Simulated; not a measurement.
# Lattice vibrations of La₃AlN along high-symmetry lines

La₃AlN, cubic, space group Pm3̄m (No. 221); a = 5.027 Å. The plot shows phonons computed with PBEsol by density-functional perturbation theory on 2 × 2 × 2 wavevectors (a plane-wave cutoff of 420 eV and 8 × 8 × 8 k-points), at the computed lattice constants. The density of states is smoothed a little.

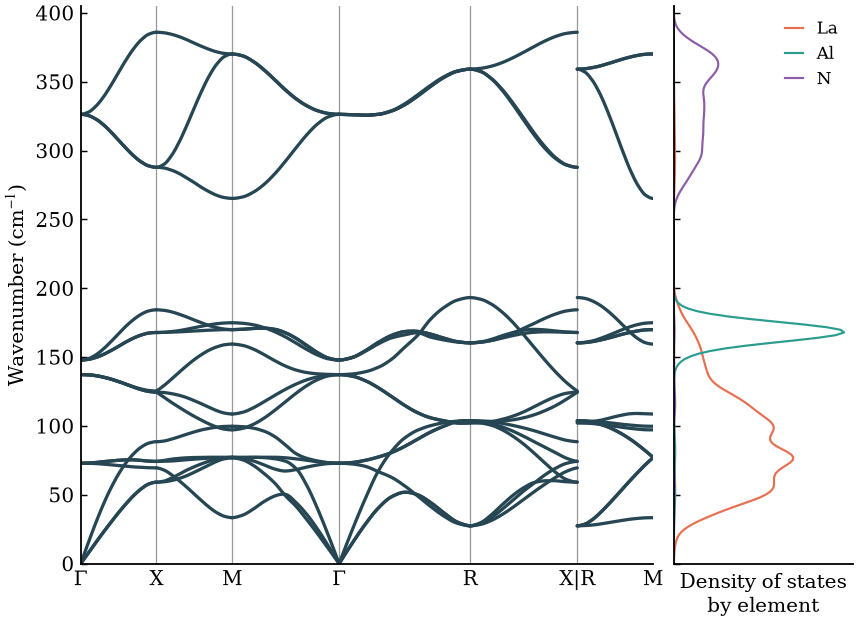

The primitive cell holds five atoms, which makes 15 branches: three acoustic ones and 12 optical ones. The top of the dispersion is 386 cm⁻¹, reached at X. Between 193 and 265 cm⁻¹ there are no modes; this gap parts the lower 12 branches from the upper 3. Under the gap La carries about 75 % of the kinetic energy, over it N carries about 95 %. Half of the modes lie below 123 cm⁻¹, and the density of states is highest near 168 cm⁻¹. The slopes of the acoustic branches next to Γ give speeds of sound towards X of 2.3 km/s for the two transverse waves and 4.6 km/s for the longitudinal one. Along Γ–X, for example, the two lowest branches coincide: they are the transverse acoustic pair, which reaches 59.2 cm⁻¹ at X. At 300 K the thermal energy kT corresponds to 209 cm⁻¹; the harmonic heat capacity then reaches 94 % of the classical 3R per mole of atoms. The zero-point energy comes to 29 meV per atom.

The run says nothing on whether this crystal structure is the stable one.

The run (DFPT phonons, PBEsol, La3AlN, 5 atoms, k-mesh 8×8×8, cutoff 420 eV, q-mesh 2×2×2) took 6.7 min on 4 threads of Arm Neoverse V1, shared host.
